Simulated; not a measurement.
# C₄H₁₀O: geometry at several levels

Wanted for C₄H₁₀O: geometry at several levels.

Method: the levels named in each step.

**Measured values to compare with.**

NIST CCCBDB Release 22 (SRD 101), experimental dipoles reports, for the gas of C4H10O: dipole moment 1.15 D.

The results are compared with them further down.

**1. The system as given**

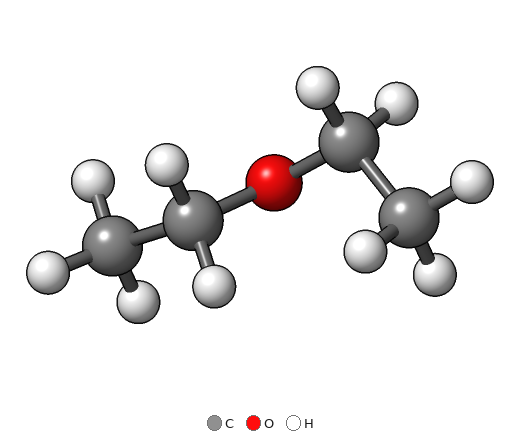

Start, viewed from a chosen angle; carbon grey, oxygen red, hydrogen white.

As a file:

```xyz
15

C     2.2980    0.1002   -0.4761
C     0.7977    0.3018   -0.6209
O     0.1829   -0.0575    0.5979
C    -1.1837    0.2646    0.6923
C    -2.0928   -0.6047   -0.1759
H     2.5112   -0.9463   -0.2775
H     2.6706    0.6916    0.3557
H     2.8046    0.4029   -1.3883
H     0.5740    1.3560   -0.8532
H     0.4167   -0.3172   -1.4466
H    -1.4302    0.1146    1.7470
H    -1.3377    1.3270    0.4431
H    -3.1312   -0.4024    0.0710
H    -1.9431   -0.3972   -1.2327
H    -1.8837   -1.6554    0.0090
```

**2. A rough first relaxation, PBE-D4/def2-SVP**

Input file input.yaml:

```yaml
crystal:
  periodic: [false, false, false]
  atoms:
    - { symbol: C, position_ang: [2.29802, 0.10022, -0.47606] }
    - { symbol: C, position_ang: [0.79772, 0.30183, -0.62085] }
    - { symbol: O, position_ang: [0.18289, -0.05745, 0.59787] }
    - { symbol: C, position_ang: [-1.1837, 0.26464, 0.69229] }
    - { symbol: C, position_ang: [-2.09282, -0.60471, -0.17592] }
    - { symbol: H, position_ang: [2.51125, -0.94629, -0.27749] }
    - { symbol: H, position_ang: [2.67056, 0.69161, 0.35569] }
    - { symbol: H, position_ang: [2.80457, 0.40292, -1.38832] }
    - { symbol: H, position_ang: [0.57396, 1.35598, -0.85319] }
    - { symbol: H, position_ang: [0.41672, -0.31725, -1.4466] }
    - { symbol: H, position_ang: [-1.43018, 0.11457, 1.747] }
    - { symbol: H, position_ang: [-1.33769, 1.32702, 0.44311] }
    - { symbol: H, position_ang: [-3.13123, -0.4024, 0.07104] }
    - { symbol: H, position_ang: [-1.94308, -0.39725, -1.23274] }
    - { symbol: H, position_ang: [-1.88365, -1.65544, 0.00904] }
basis:
  gaussian: { orbitals: def2-SVP }
hamiltonian:
  xc: pbe
  dispersion: d4
relax:
  f_tol: 0.03
  max_steps: 200
```

Started as:

```bash
> dft run input.yaml --threads 4 --pin off --max-ram 10240MiB --backend cpu --events-out ev --progress --plain --runs-dir out
```

Output:

```text
Warning: RAYON_NUM_THREADS=4 ignored (pool sized by the plan → 4); use --threads N
The last accepted step is kept in <dir> (removed where the run ends without a failure and the disk answers)
Engine: dft, x86_64-unknown-linux-gnu
Functional definition: PBE
  parameter kappa = 0.804
  parameter beta = 0.06672455060314922
  exchange = pbe_x(kappa = kappa, mu = beta*pi^2/3)
  correlation = pbe_c(beta = beta)
1355 factors; their error is unknown
mean field evaluation 1: about -6332.3427 eV, gradient 7.0e1 eV
mean field evaluation 2: about -6317.8105 eV, gradient 1.0e2 eV
mean field evaluation 4: about -6344.8416 eV, gradient 8.3e0 eV
mean field evaluation 8: about -6344.9632 eV, gradient 1.3e-1 eV
mean field evaluation 16: about -6344.9015 eV, gradient 2.3e-4 eV
mean field -6344.90153621 eV, -233.1708307272 hartree, gradient 4.9e-5 eV, S^2 0.000000; 0 other end points of the search recorded, 0 dependent functions left out
the calculation of the forces begins
reference -6344.90157098 eV, -233.1708320046 hartree; 21, 21 occupied and 99, 99 virtual orbitals, 1355 factors
relax step   1: F+E_penalty+E_count = -6345.14215161 eV  Δ(F+E_penalty+E_count) = +0.000e0 eV  max|allowed force component| = 8.355e-1 eV/Å  Δτ_max = 0.0000 Å  (28 SCF iters, accepted)
these checks for a lower state are left out or cut short: starts, cluster_reference, orbital_swaps, neighbouring_geometries, increment
1355 factors; their error is unknown
mean field -6344.97279645 eV, -233.1734494925 hartree, gradient 1.5e-5 eV, S^2 0.000000; 0 other end points of the search recorded, 0 dependent functions left out
the calculation of the forces begins
reference -6344.97283136 eV, -233.1734507753 hartree; 21, 21 occupied and 99, 99 virtual orbitals, 1355 factors
relax step   2: F+E_penalty+E_count = -6345.21248579 eV  Δ(F+E_penalty+E_count) = -7.033e-2 eV  max|allowed force component| = 3.208e-1 eV/Å  Δτ_max = 0.0291 Å  (29 SCF iters, accepted)
these checks for a lower state are left out or cut short: starts, cluster_reference, orbital_swaps, neighbouring_geometries, increment
1355 factors; their error is unknown
mean field evaluation 32: about -6344.9810 eV, gradient 1.5e-5 eV
mean field -6344.98101068 eV, -233.1737513598 hartree, gradient 1.5e-5 eV, S^2 0.000000; 0 other end points of the search recorded, 0 dependent functions left out
the calculation of the forces begins
reference -6344.98104560 eV, -233.1737526431 hartree; 21, 21 occupied and 99, 99 virtual orbitals, 1355 factors
relax step   3: F+E_penalty+E_count = -6345.22043811 eV  Δ(F+E_penalty+E_count) = -7.952e-3 eV  max|allowed force component| = 4.279e-2 eV/Å  Δτ_max = 0.0282 Å  (29 SCF iters, accepted)
these checks for a lower state are left out or cut short: starts, cluster_reference, orbital_swaps, neighbouring_geometries, increment
1355 factors; their error is unknown
mean field -6344.98133998 eV, -233.1737634613 hartree, gradient 1.5e-5 eV, S^2 0.000000; 0 other end points of the search recorded, 0 dependent functions left out
the calculation of the forces begins
reference -6344.98137489 eV, -233.1737647443 hartree; 21, 21 occupied and 99, 99 virtual orbitals, 1355 factors
relax step   4: F+E_penalty+E_count = -6345.22071458 eV  Δ(F+E_penalty+E_count) = -2.765e-4 eV  max|allowed force component| = 2.268e-2 eV/Å  Δτ_max = 0.0110 Å  (29 SCF iters, accepted)
1355 factors; their error is unknown
mean field -6344.98133998 eV, -233.1737634613 hartree, gradient 2.1e-5 eV, S^2 0.000000; 1 other end points of the search recorded, 0 dependent functions left out
the calculation of the forces begins
reference -6344.98137489 eV, -233.1737647443 hartree; 21, 21 occupied and 99, 99 virtual orbitals, 1355 factors
Total energy: -6345.22074949 eV, -233.1825615987 hartree
Atom 0 at     2.303300     0.097444    -0.482268 Å, force    -0.007854     0.002021     0.001685 eV/Å
Atom 1 at     0.805947     0.321507    -0.610430 Å, force     0.005852    -0.001576     0.002283 eV/Å
Atom 2 at     0.188610    -0.059982     0.604550 Å, force     0.006222     0.001802    -0.012535 eV/Å
Atom 3 at    -1.187206     0.257590     0.696389 Å, force    -0.022682    -0.000983    -0.006774 eV/Å
Atom 4 at    -2.096051    -0.616323    -0.169206 Å, force     0.009480     0.000528     0.009060 eV/Å
Atom 5 at     2.519768    -0.970182    -0.276474 Å, force    -0.002567     0.007282    -0.000800 eV/Å
Atom 6 at     2.715568     0.696698     0.354283 Å, force     0.000555    -0.005373    -0.007173 eV/Å
Atom 7 at     2.825576     0.386785    -1.416190 Å, force    -0.005020    -0.003366     0.006931 eV/Å
Atom 8 at     0.588142     1.398461    -0.833111 Å, force     0.001936    -0.004719     0.004843 eV/Å
Atom 9 at     0.405379    -0.264655    -1.475045 Å, force     0.001357     0.006227     0.003810 eV/Å
Atom 10 at    -1.451515     0.124974     1.767049 Å, force     0.004328     0.001418    -0.005473 eV/Å
Atom 11 at    -1.352712     1.338477     0.451325 Å, force     0.002137    -0.007151     0.000745 eV/Å
Atom 12 at    -3.161943    -0.391505     0.040971 Å, force     0.009552    -0.000455    -0.002905 eV/Å
Atom 13 at    -1.930721    -0.451450    -1.253446 Å, force     0.000778    -0.003187     0.008205 eV/Å
Atom 14 at    -1.918801    -1.689839     0.046474 Å, force    -0.004074     0.007532    -0.001901 eV/Å
Dipole moment:    -0.117552     0.083590    -0.168799 e Å
```

Run time: 8.1 s. Hardware: 4 threads of Intel Xeon Platinum 8259CL at 2.50GHz (Skylake/Cascade Lake), shared host; peak memory 0.17 GiB.

The steps of the relaxation:

| step | energy from step 1 (eV) | largest force component (eV/Å) |
| --- | --- | --- |
| 1 | 0.0000 | 0.8355 |
| 2 | -0.0703 | 0.3208 |
| 3 | -0.0783 | 0.0428 |
| 4 | -0.0786 | 0.0227 |

Step 1 is the start.

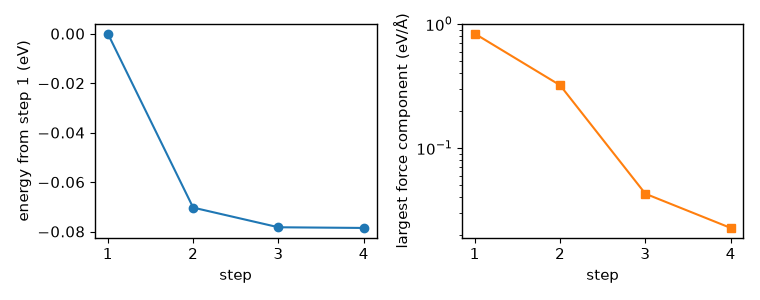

Energy and largest force along the relaxation.

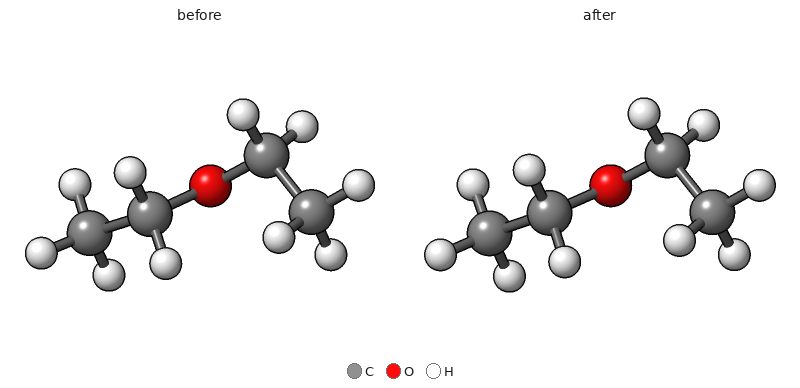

The structure before (left) and after (right) the relaxation, drawn at the same scale.

Before: Bond lengths: C1–C2 1.521 Å, C2–O3 1.412 Å, O3–C4 1.407 Å, C4–C5 1.528 Å, C1–H6 1.086 Å, C1–H7 1.086 Å, C1–H8 1.086 Å, C2–H9 1.102 Å, C2–H10 1.100 Å, C4–H11 1.093 Å, C4–H12 1.102 Å, C5–H13 1.086 Å, C5–H14 1.087 Å, C5–H15 1.087 Å. Angles (14 of 25 angles, heavy atoms first): C1–C2–O3 108.3°, C2–O3–C4 115.0°, O3–C4–C5 114.2°, C1–C2–H9 110.3°, C1–C2–H10 109.8°, O3–C2–H9 109.7°, O3–C2–H10 110.7°, C2–C1–H6 109.8°, C2–C1–H7 109.8°, C2–C1–H8 110.1°, O3–C4–H11 104.6°, O3–C4–H12 109.9°, C5–C4–H11 109.6°, C5–C4–H12 109.7°.

After: Bond lengths: C1–C2 1.519 Å, C2–O3 1.415 Å, O3–C4 1.415 Å, C4–C5 1.529 Å, C1–H6 1.109 Å, C1–H7 1.109 Å, C1–H8 1.108 Å, C2–H9 1.121 Å, C2–H10 1.119 Å, C4–H11 1.111 Å, C4–H12 1.121 Å, C5–H13 1.109 Å, C5–H14 1.109 Å, C5–H15 1.109 Å. Angles (14 of 25 angles, heavy atoms first): C1–C2–O3 108.5°, C2–O3–C4 114.8°, O3–C4–C5 114.4°, C1–C2–H9 110.5°, C1–C2–H10 109.9°, O3–C2–H9 110.2°, O3–C2–H10 111.5°, C2–C1–H6 110.5°, C2–C1–H7 110.5°, C2–C1–H8 110.8°, O3–C4–H11 105.5°, O3–C4–H12 110.2°, C5–C4–H11 109.6°, C5–C4–H12 109.9°.

**3. Relaxation, HF/STO-3G**

Input file input.yaml:

```yaml
crystal:
  periodic: [false, false, false]
  atoms:
    - { symbol: C, position_ang: [2.30330002, 0.09744378, -0.48226847] }
    - { symbol: C, position_ang: [0.80594717, 0.32150655, -0.61042987] }
    - { symbol: O, position_ang: [0.18861009, -0.05998202, 0.60454956] }
    - { symbol: C, position_ang: [-1.18720646, 0.25758971, 0.69638882] }
    - { symbol: C, position_ang: [-2.09605096, -0.61632259, -0.16920624] }
    - { symbol: H, position_ang: [2.5197681, -0.97018208, -0.27647379] }
    - { symbol: H, position_ang: [2.71556775, 0.69669825, 0.35428274] }
    - { symbol: H, position_ang: [2.82557622, 0.38678477, -1.4161897] }
    - { symbol: H, position_ang: [0.58814158, 1.39846054, -0.83311063] }
    - { symbol: H, position_ang: [0.40537917, -0.26465451, -1.47504457] }
    - { symbol: H, position_ang: [-1.45151525, 0.12497432, 1.76704884] }
    - { symbol: H, position_ang: [-1.35271246, 1.33847727, 0.4513254] }
    - { symbol: H, position_ang: [-3.16194348, -0.39150545, 0.04097059] }
    - { symbol: H, position_ang: [-1.93072098, -0.45144962, -1.25344647] }
    - { symbol: H, position_ang: [-1.91880052, -1.68983892, 0.04647379] }
basis:
  gaussian: { orbitals: STO-3G }
hamiltonian:
  xc: hf
relax:
  f_tol: 0.004
  max_steps: 150
```

Started as:

```bash
> dft run input.yaml --threads 4 --pin off --max-ram 10240MiB --backend cpu --events-out ev --progress --plain --runs-dir out
```

Output, shortened:

```text
Warning: RAYON_NUM_THREADS=4 ignored (pool sized by the plan → 4); use --threads N
[...]
Functional definition: HF
[...]
539 factors; integrals over basis functions are off by at most 1.7e-5 eV
[...]
mean field -6239.37353909 eV, -229.2927483624 hartree, gradient 1.4e-5 eV, S^2 0.000000; 0 other end points of the search recorded, 0 dependent functions left out
[...]
reference -6239.37353909 eV, -229.2927483624 hartree; 21, 21 occupied and 14, 14 virtual orbitals, 539 factors
[...]
Atom 10 at    -1.500041     0.179810     1.733648 Å, force    -0.000021    -0.000540     0.000167 eV/Å
Atom 11 at    -1.366736     1.322450     0.393794 Å, force     0.000389     0.000587     0.000124 eV/Å
Atom 12 at    -3.137427    -0.435709     0.030949 Å, force     0.000086     0.000756     0.000070 eV/Å
Atom 13 at    -1.918535    -0.498898    -1.234850 Å, force     0.000241    -0.000131     0.000109 eV/Å
Atom 14 at    -1.897258    -1.688093     0.066018 Å, force    -0.000660    -0.000628    -0.000222 eV/Å
Dipole moment:    -0.124107     0.109323    -0.202418 e Å
```

It took 5 s on 4 threads of Intel Xeon Platinum 8259CL at 2.50GHz (Skylake/Cascade Lake), shared host; peak memory 0.11 GiB.

The steps of the relaxation:

| step | energy from step 1 (eV) | largest force component (eV/Å) |
| --- | --- | --- |
| 1 | 0.0000 | 1.8966 |
| 2 | -0.1598 | 0.3334 |
| 3 | -0.1643 | 0.1154 |
| 4 | -0.1649 | 0.0260 |
| 5 | -0.1650 | 0.0134 |
| 6 | -0.1652 | 0.0178 |
| 7 | -0.1653 | 0.0058 |
| 8 | -0.1653 | 0.0020 |

Step 1 is the start.

Before: Bond lengths: C1–C2 1.519 Å, C2–O3 1.415 Å, O3–C4 1.415 Å, C4–C5 1.529 Å, C1–H6 1.109 Å, C1–H7 1.109 Å, C1–H8 1.108 Å, C2–H9 1.121 Å, C2–H10 1.119 Å, C4–H11 1.111 Å, C4–H12 1.121 Å, C5–H13 1.109 Å, C5–H14 1.109 Å, C5–H15 1.109 Å. Angles (14 of 25 angles, heavy atoms first): C1–C2–O3 108.5°, C2–O3–C4 114.8°, O3–C4–C5 114.4°, C1–C2–H9 110.5°, C1–C2–H10 109.9°, O3–C2–H9 110.2°, O3–C2–H10 111.5°, C2–C1–H6 110.5°, C2–C1–H7 110.5°, C2–C1–H8 110.8°, O3–C4–H11 105.5°, O3–C4–H12 110.2°, C5–C4–H11 109.6°, C5–C4–H12 109.9°.

After: Bond lengths: C1–C2 1.542 Å, C2–O3 1.436 Å, O3–C4 1.436 Å, C4–C5 1.548 Å, C1–H6 1.086 Å, C1–H7 1.086 Å, C1–H8 1.086 Å, C2–H9 1.097 Å, C2–H10 1.096 Å, C4–H11 1.094 Å, C4–H12 1.096 Å, C5–H13 1.086 Å, C5–H14 1.085 Å, C5–H15 1.086 Å. Angles (14 of 25 angles, heavy atoms first): C1–C2–O3 108.0°, C2–O3–C4 111.3°, O3–C4–C5 114.2°, C1–C2–H9 109.7°, C1–C2–H10 109.4°, O3–C2–H9 110.9°, O3–C2–H10 111.5°, C2–C1–H6 110.3°, C2–C1–H7 110.4°, C2–C1–H8 110.1°, O3–C4–H11 105.6°, O3–C4–H12 111.1°, C5–C4–H11 108.6°, C5–C4–H12 109.5°.

(Part 1 of 3 ends here.)
